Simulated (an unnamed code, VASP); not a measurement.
# EuMn2P2 in two plane-wave programs

Wanted: the spread between two codes on one cell, functional and k mesh.

Main program and level: unnamed code; plane waves, with VASP 6.6.1 beside it; band structure at LDA, band structure at PBE and band structure at LDA, DFT+U.

### 1. Starting point

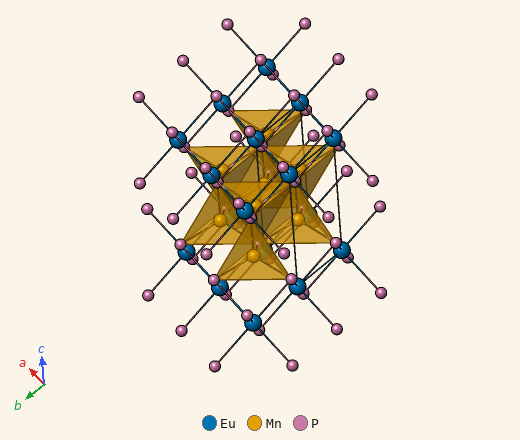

The starting structure, seen from a free direction (europium blue, manganese orange, phosphorus pink). 2×2×1 cells are drawn. Some periodic images of atoms are drawn too.

### 2. VASP: band structure, LDA

The same path points are solved in both programs, so levels can be compared one by one.

Lines of VASP's logs that name or quote its potential files are left out.

Input file INCAR:

```
SYSTEM = EuMn2P2
PREC = Accurate
ENCUT = 400
EDIFF = 1E-06
NELM = 150
ISMEAR = 0
SIGMA = 0.03
LREAL = .FALSE.
ALGO = Normal
GGA = CA
NBANDS = 44
ISPIN = 2
MAGMOM = 7 -4 4 0 0
LMAXMIX = 6
AMIX = 0.2
BMIX = 1E-04
AMIX_MAG = 0.8
BMIX_MAG = 1E-04
LORBIT = 11
LWAVE = .FALSE.
LCHARG = .FALSE.
KPAR = 4
LASPH = .TRUE.
```

Input file POSCAR:

```
EuMn2P2
1.0
    4.1359999697      0.0000000000      0.0000000000
   -2.0679999848      3.5818810438      0.0000000000
    0.0000000000      0.0000000000      7.0050000000
Eu Mn P
1 2 2
Direct
    0.0000000000      0.0000000000      0.0000000000
    0.3333333333      0.6666666667      0.3832237100
    0.6666666667      0.3333333333      0.6167762900
    0.3333333333      0.6666666667      0.7214808000
    0.6666666667      0.3333333333      0.2785192000
```

Input file KPOINTS:

```
Automatic mesh
0
Gamma
6 6 4
0 0 0
```

Input file KPOINTS_OPT:

```
Line mode
8
Line-mode
Reciprocal
  0.00000000   0.00000000   0.00000000 GAMMA
  0.50000000   0.00000000   0.00000000 M

  0.50000000   0.00000000   0.00000000 M
  0.33333333   0.33333333   0.00000000 K

  0.33333333   0.33333333   0.00000000 K
  0.00000000   0.00000000   0.00000000 GAMMA

  0.00000000   0.00000000   0.00000000 GAMMA
  0.00000000   0.00000000   0.50000000 A

  0.00000000   0.00000000   0.50000000 A
  0.50000000   0.00000000   0.50000000 L

  0.50000000   0.00000000   0.50000000 L
  0.33333333   0.33333333   0.50000000 H

  0.33333333   0.33333333   0.50000000 H
  0.00000000   0.00000000   0.50000000 A

  0.50000000   0.00000000   0.50000000 L
  0.50000000   0.00000000   0.00000000 M

  0.33333333   0.33333333   0.00000000 K
  0.33333333   0.33333333   0.50000000 H
```

The projector-augmented-wave data sets are Eu, Mn_pv and P (PBE family, release 64).

The run is started by

```bash
$ mpirun -np 4 vasp_std
```

Numbers of over 12 decimals in the logs are rounded to 6 here.

The log of the run:

```text
[banner, memory and clock lines left out]
running    4 mpi-ranks, on    1 nodes
 distrk:  each k-point on    1 cores,    4 groups
 distr:  one band on    1 cores,    1 groups

 POSCAR found type information on POSCAR EuMnP
 POSCAR found :  3 types and       5 ions
|                                                                             |
|               ----> ADVICE to this user running VASP <----                  |
|                                                                             |
|     You enforced a specific xc type in the INCAR file but a different       |
|     [... a line on the potential file left out ...]
|     I HOPE YOU KNOW WHAT YOU ARE DOING!                                     |
|                                                                             |

 LDA part: xc-table for (Slater(with rela. corr.)+CA(PZ))
 , standard interpolation
 POSCAR, INCAR and KPOINTS ok, starting setup
 FFT: planning ... GRIDC
 FFT: planning ... GRID_SOFT
 FFT: planning ... GRID
 WAVECAR not read
 entering main loop
       N       E                     dE             d eps       ncg     rms          rms(c)
DAV:   1     0.405305591098E+03    0.40531E+03   -0.21494E+04  6572   0.320E+03
DAV:   2     0.945613614744E+01   -0.39585E+03   -0.36277E+03  5680   0.565E+02
DAV:   3    -0.429326333354E+02   -0.52389E+02   -0.49888E+02  5224   0.132E+02
DAV:   4    -0.485083044334E+02   -0.55757E+01   -0.55077E+01  7696   0.362E+01
DAV:   5    -0.490050988537E+02   -0.49679E+00   -0.49573E+00  7612   0.111E+01    0.408E+01
DAV:   6    -0.680657460858E+02   -0.19061E+02   -0.57193E+01  6776   0.878E+01    0.875E+01
DAV:   7    -0.495717657786E+02    0.18494E+02   -0.14144E+02  6132   0.461E+01    0.681E+01
DAV:   8    -0.464993017132E+02    0.30725E+01   -0.11727E+01  7264   0.416E+01    0.328E+01
DAV:   9    -0.475617659185E+02   -0.10625E+01   -0.85942E-01  7552   0.127E+01    0.264E+01
DAV:  10    -0.488142501345E+02   -0.12525E+01   -0.30029E+00  6088   0.265E+01    0.249E+01
DAV:  11    -0.483985782524E+02    0.41567E+00   -0.59284E+00  6808   0.151E+01    0.224E+01
DAV:  12    -0.478467891365E+02    0.55179E+00   -0.11246E+00  6328   0.152E+01    0.231E+01
DAV:  13    -0.474526654105E+02    0.39412E+00   -0.26677E-01  6820   0.974E+00    0.173E+01
DAV:  14    -0.472010440461E+02    0.25162E+00   -0.12472E-01  6724   0.827E+00    0.176E+01
[...]
DAV:  45    -0.461302492103E+02    0.20780E-03   -0.21822E-04  5712   0.189E-01    0.231E-01
DAV:  46    -0.461302411613E+02    0.80490E-05   -0.13733E-05  7040   0.237E-02    0.999E-02
DAV:  47    -0.461302288770E+02    0.12284E-04   -0.80138E-05  5100   0.113E-01    0.227E-01
DAV:  48    -0.461302334166E+02   -0.45395E-05   -0.46828E-06  5960   0.113E-02    0.212E-01
DAV:  49    -0.461302344921E+02   -0.10755E-05   -0.11134E-06  3708   0.105E-02    0.969E-02
DAV:  50    -0.461302386195E+02   -0.41275E-05   -0.11161E-06  2816   0.139E-02    0.832E-02
DAV:  51    -0.461302329462E+02    0.56733E-05   -0.35890E-06  4044   0.263E-02    0.494E-02
DAV:  52    -0.461302324641E+02    0.48206E-06   -0.26239E-07  2524   0.550E-03
   1 F= -.46130232E+02 E0= -.46129141E+02  d E =-.218307E-02  mag=     6.8915
 Start KPOINTS_OPT (optional k-point list driver)
k-point batch [1-24\72]
       N       E                     dE             ncg
DAV:   1    -0.382104357472E+04   -0.27062E+05     6484
DAV:   2    -0.133559396020E+05   -0.95349E+04     5712
DAV:   3    -0.144567432130E+05   -0.11008E+04     5556
DAV:   4    -0.145441823921E+05   -0.87439E+02     7696
DAV:   5    -0.145509458344E+05   -0.67634E+01     7880
DAV:   6    -0.145513499044E+05   -0.40407E+00     6288
DAV:   7    -0.145513859295E+05   -0.36025E-01     7432
DAV:   8    -0.145513872813E+05   -0.13518E-02     6400
DAV:   9    -0.145513874444E+05   -0.16307E-03     6760
DAV:  10    -0.145513874519E+05   -0.74788E-05     4068
DAV:  11    -0.145513874525E+05   -0.58749E-06     3100
[...]
k-point batch [49-72\72]
       N       E                     dE             ncg
DAV:   1    -0.396129288496E+04   -0.34705E+05     6544
DAV:   2    -0.134190119268E+05   -0.94577E+04     5756
DAV:   3    -0.144955756577E+05   -0.10766E+04     5448
DAV:   4    -0.145789933763E+05   -0.83418E+02     7716
DAV:   5    -0.145856245928E+05   -0.66312E+01     7808
DAV:   6    -0.145860029595E+05   -0.37837E+00     6464
DAV:   7    -0.145860338569E+05   -0.30897E-01     7360
DAV:   8    -0.145860351413E+05   -0.12843E-02     6584
DAV:   9    -0.145860352986E+05   -0.15731E-03     6648
DAV:  10    -0.145860353069E+05   -0.83508E-05     4440
DAV:  11    -0.145860353076E+05   -0.69334E-06     3240
```

Parts of OUTCAR (step 2):

```text
ion  position               nearest neighbor table
   1  0.000  0.000  0.000-   4 3.08   5 3.08   4 3.08   5 3.08   5 3.08   4 3.08
   2  0.333  0.667  0.383-   4 2.37   5 2.50   5 2.50   5 2.50   3 2.89   3 2.89   3 2.89
   3  0.667  0.333  0.617-   5 2.37   4 2.50   4 2.50   4 2.50   2 2.89   2 2.89   2 2.89
   4  0.333  0.667  0.721-   2 2.37   3 2.50   3 2.50   3 2.50   1 3.08   1 3.08   1 3.08
   5  0.667  0.333  0.279-   3 2.37   2 2.50   2 2.50   2 2.50   1 3.08   1 3.08   1 3.08

  LATTYP: Found a hexagonal cell.
 ALAT       =     4.1359999697
 C/A-ratio  =     1.6936653896

 Subroutine GETGRP returns: Found 12 space group operations
 (whereof 12 operations were pure point group operations)

The static configuration has the point symmetry D_3d.

 Found     24 irreducible k-points:

   k-points           NKPTS =     24   k-points in BZ     NKDIM =     24   number of bands    NBANDS=     44

   dimension x,y,z NGX =    28 NGY =   28 NGZ =   48
   dimension x,y,z NGXF=    56 NGYF=   56 NGZF=   96

   ENCUT  =  400.0 eV  29.40 Ry    5.42 a.u.   6.74  6.74 11.42*2*pi/ulx,y,z

   NELECT =      53.0000    total number of electrons

 k-points in reciprocal lattice and weights: Automatic mesh
   0.00000000  0.00000000  0.00000000       0.007
   0.16666667  0.00000000  0.00000000       0.042
   0.33333333  0.00000000  0.00000000       0.042
   0.50000000 -0.00000000  0.00000000       0.021
   0.16666667  0.16666667  0.00000000       0.042
   0.33333333  0.16666667  0.00000000       0.083
   0.33333333  0.33333333  0.00000000       0.014
   0.00000000  0.00000000  0.25000000       0.014
   0.16666667  0.00000000  0.25000000       0.042
[...]
0.33333333  0.16666667  0.50000000       0.083
   0.33333333  0.33333333  0.50000000       0.014

 average (electrostatic) potential at core
       1 -37.7714       2 -69.2492       3 -69.3111       4 -83.1582       5 -83.1238

 E-fermi :   4.8070

 spin component 1
 k-point     1 :       0.0000    0.0000    0.0000
  band No.  band energies     occupation
    ...
     24       4.4521      1.00000
     25       4.5447      1.00000
     26       4.5447      1.00000
     27       4.6249      1.00000
     28       4.6401      1.00000
     29       5.1381      0.00000
     30       5.1381      0.00000
     31       5.6310      0.00000
     32       5.6310      0.00000
     33       6.2191      0.00000
    ...

 k-point     2 :       0.1667    0.0000    0.0000
  band No.  band energies     occupation
    ...
     25       4.5478      1.00000
     26       4.5478      1.00000
     27       4.6118      1.00000
     28       4.6135      1.00000
     29       4.7656      0.97447
     30       4.8308      0.13077
     31       5.0434      0.00000
     32       5.7121      0.00000
     33       6.2461      0.00000
     34       6.7376      0.00000
    ...

 k-point     3 :       0.3333    0.0000    0.0000
  band No.  band energies     occupation
    ...
     27       4.5763      1.00000
     28       4.5879      1.00000
     29       4.6408      1.00000
     30       4.6503      1.00000
     31       4.7255      0.99994
     32       5.7293      0.00000
     33       5.7633      0.00000
     34       6.0494      0.00000
     35       6.4210      0.00000
     36       7.4288      0.00000
    ...

 k-point     4 :       0.5000   -0.0000    0.0000
  band No.  band energies     occupation
    ...
     27       4.5742      1.00000
     28       4.5787      1.00000
     29       4.6043      1.00000
     30       4.6713      1.00000
     31       4.7218      0.99997
     32       5.4840      0.00000
     33       5.6755      0.00000
     34       5.7598      0.00000
     35       6.3261      0.00000
     36       7.4916      0.00000
    ...

 k-point     5 :       0.1667    0.1667    0.0000
  band No.  band energies     occupation
    ...
     26       4.5483      1.00000
     27       4.5758      1.00000
     28       4.5951      1.00000
     29       4.6047      1.00000
     30       4.6906      1.00000
     31       4.8390      0.06537
     32       5.7363      0.00000
     33       5.8901      0.00000
     34       6.0775      0.00000
     35       6.8026      0.00000
    ...

 k-point     6 :       0.3333    0.1667    0.0000
  band No.  band energies     occupation
    ...
     26       4.5185      1.00000
     27       4.5620      1.00000
     28       4.5756      1.00000
     29       4.6003      1.00000
     30       4.6323      1.00000
     31       4.8607      0.00567
     32       5.4010      0.00000
     33       5.7171      0.00000
     34       5.8689      0.00000
     35       6.5252      0.00000
    ...

  Total       -8.7749537     -8.7749537     -9.7788193     -0.0000000      0.0000000     -0.0000000
  in kB     -135.4738861   -135.4738861   -150.9722681     -0.0000000      0.0000000     -0.0000000
  external PRESSURE =    -140.6400134 kB  Pullay stress =       0.0000000 kB

  energy-cutoff  :      400.00
  volume of cell :      103.78
      direct lattice vectors                 reciprocal lattice vectors
     4.135999970  0.000000000  0.000000000     0.241779499  0.139591459  0.000000000
    -2.067999985  3.581881044  0.000000000     0.000000000  0.279182918  0.000000000
     0.000000000  0.000000000  7.005000000     0.000000000  0.000000000  0.142755175

 POSITION                                       TOTAL-FORCE (eV/Angst)
 -----------------------------------------------------------------------------------
      0.00000      0.00000      0.00000        -0.000000      0.000000      0.122945
     -0.00000      2.38792      2.68448         0.000000      0.000000      0.287530
      2.06800      1.19396      4.32052        -0.000000     -0.000000     -0.467035
     -0.00000      2.38792      5.05397         0.000000     -0.000000     -0.579941
      2.06800      1.19396      1.95103         0.000000      0.000000      0.636501
 -----------------------------------------------------------------------------------
    total drift:                                0.000000     -0.000000      0.000287

  FREE ENERGIE OF THE ION-ELECTRON SYSTEM (eV)
  ---------------------------------------------------
  free  energy   TOTEN  =       -46.1302324641 eV

  energy  without entropy=      -46.1280493972  energy(sigma->0) =      -46.12914093

 total charge
# of ion       s       p       d       f       tot
--------------------------------------------------
    1        2.025   5.678   0.354   6.576  14.633
    2        0.283   6.245   5.041   0.000  11.569
    3        0.284   6.245   5.038   0.000  11.567
    4        1.013   1.465   0.000   0.000   2.478
    5        1.013   1.462   0.000   0.000   2.475
--------------------------------------------------
tot          4.618  21.096  10.432   6.576  42.723

 magnetization (x)
# of ion       s       p       d       f       tot
--------------------------------------------------
    1       -0.008  -0.084   0.071   6.544   6.523
    2       -0.031  -0.041  -3.140   0.000  -3.213
    3        0.029   0.042   3.171   0.000   3.242
    4       -0.002  -0.029   0.000   0.000  -0.031
    5       -0.005   0.003   0.000   0.000  -0.002
--------------------------------------------------
tot         -0.017  -0.110   0.102   6.544   6.519

[... 6 further parts left out ...]
```

The run ends at a pressure of -14.06 GPa, with forces up to 0.64 eV/Å.

(Continued in part 2 of 3.)

[Lines on the potential files, build, host, timing and source positions are cut from VASP's logs without a mark.]

[Logs are printed without paths, hosts, clocks, repeated set-up lines and the standing remarks that a program may print on its own settings, such as how far it seeks lower states.]

[Hosts, paths, dates, database ids (printed as entryN), source tags and the programs' standing remarks are cut or masked in the printed files.]
